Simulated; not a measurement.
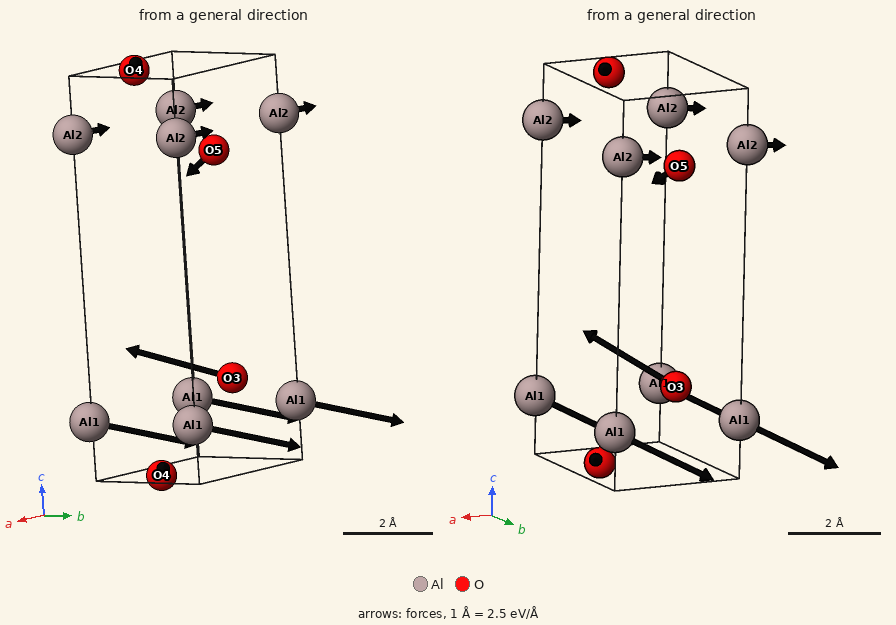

Shown here is a spheres-only view of the crystal, taken from two general directions. Thin lines show the simulation cell, with boundary atoms drawn in all their periodic places. The arrows are the computed forces on the atoms.

System: Al2O3. Theory: DFT PBEsol, scalar-relativistic, plane waves, PAW. Numerical settings: E_cut = 420 eV, 12×12×4 k-mesh, Gaussian smearing of 0.05 eV, no spin polarisation.

Question: Is the structure at a minimum of the energy?

Answer: No. The atoms still feel forces of up to about 5.5 eV/Å, far above a usual threshold of 0.01 to 0.03 eV/Å.

Provenance: a structure listed in the Materials Project. The cell was then strained or its atoms displaced on purpose. The program was used for an electronic-structure calculation on it.

Timing: the PBEsol single point behind this (5 atoms in its input) needed 30 s of wall time on one thread of Intel Xeon Platinum 8259CL (Skylake/Cascade Lake), with a peak memory of 0.61 GiB. The host was shared with other jobs. The program was a development build.
